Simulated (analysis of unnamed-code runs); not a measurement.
# Configuration coordinates: F_O in LaVO₄

F on an O site (F_O) in LaVO₄ (I4₁/amd), in a supercell of 48 atoms, PBEsol. The upper curve is the defect before it captures an electron that waits at the conduction-band edge, the lower one after the capture. Points are runs on the straight line between the two relaxed structures, lines harmonic fits.

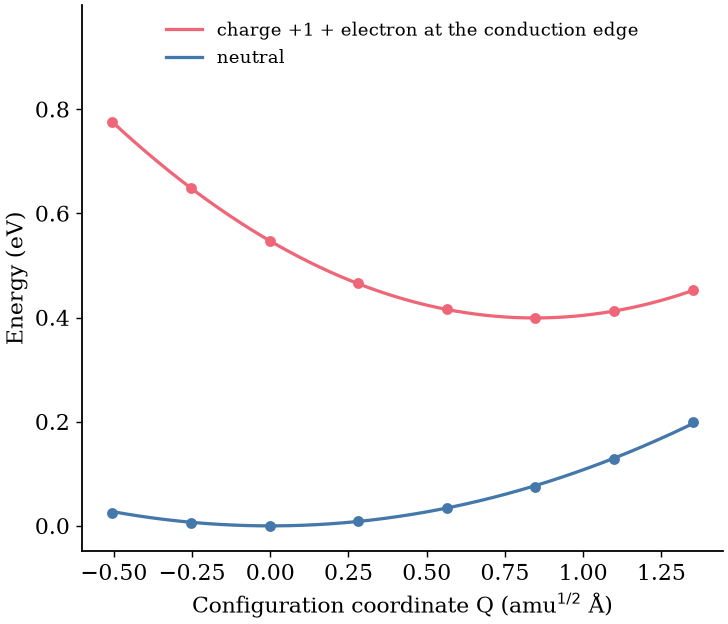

The two minima lie 0.85 amu¹ᐟ² Å apart, and the upper one is 0.40 eV higher. That 0.40 eV is the energy set free when the electron is captured; PBEsol makes gaps too small as a rule, so the true one is probably larger. The fitted curves don't cross, so no thermal barrier can be read off; the rate hangs on how far the vibrational states of the two overlap. The curvatures amount to vibrations of 30 meV below and 42 meV above; with the relaxation energies of 0.08 and 0.15 eV this gives Huang–Rhys factors of 2.5 and 3.6. Whether LaVO₄ takes this structure at room conditions isn't tested here. The diagram follows a single effective mode.

Values given without a source come from calculations.

Measured cost of this study's runs, whether or not they are used above, all on 4 threads of Arm Neoverse V2, shared host:

| run | level | formula | atoms | charge | k-mesh | cutoff | runs | wall time |
| --- | --- | --- | --- | --- | --- | --- | --- | --- |
| SCF | PBEsol | LaVO4 | 12 | 0 | 6×6×6 | 420 eV | 1 | 3.4 s |
| SCF | PBEsol | LaVO4 | 48 | 0 | 1×1×1 | 420 eV | 2 | 2.7 to 7.1 s each |
| relaxation of atoms | PBEsol | LaVO4 | 48 | 0 | 1×1×1 | 420 eV | 3 | 5.1 to 23 s each |
| relaxation of atoms | PBEsol, spin-polarised | La8V8O31F | 48 | 0 | 1×1×1 | 420 eV | 1 | 90 s |
| relaxation of atoms | PBEsol | La8V8O31F | 48 | +1 | 1×1×1 | 420 eV | 1 | 41 s |
| write-host-input (post-processing) | PBEsol | LaVO4 | 12 | 0 | – | – | 2 | 0.55 to 0.6 s each |
| SCF and fields at the nuclei, from a saved state | PBEsol, spin-polarised | La8V8O31F | 48 | 0 | 1×1×1 | 420 eV | 1 | 14 s |
| SCF, from a saved state | PBEsol | La8V8O31F | 48 | +1 | 1×1×1 | 420 eV | 9 | 3.1 to 7.4 s each |
| SCF, from a saved state | PBEsol, spin-polarised | La8V8O31F | 48 | 0 | 1×1×1 | 420 eV | 9 | 5.9 to 19 s each |
| SCF and bands | PBEsol | LaVO4 | 12 | 0 | 6×6×6 | 420 eV | 1 | 16 s |
| place-levels (post-processing) | PBEsol | La8V8O31F | 48 | 0 | – | – | 1 | 0.17 s |
| DFPT phonons | PBEsol | LaVO4 | 12 | 0 | 5×5×5 | 420 eV | 1 | 5.6 min |
| phonons of some atoms, from a saved state | PBEsol | La8V8O31F | 48 | +1 | 1×1×1 | 420 eV | 1 | 5.2 min |

Each time is that of one step. Some steps read the files of earlier runs, which need not all be listed here.
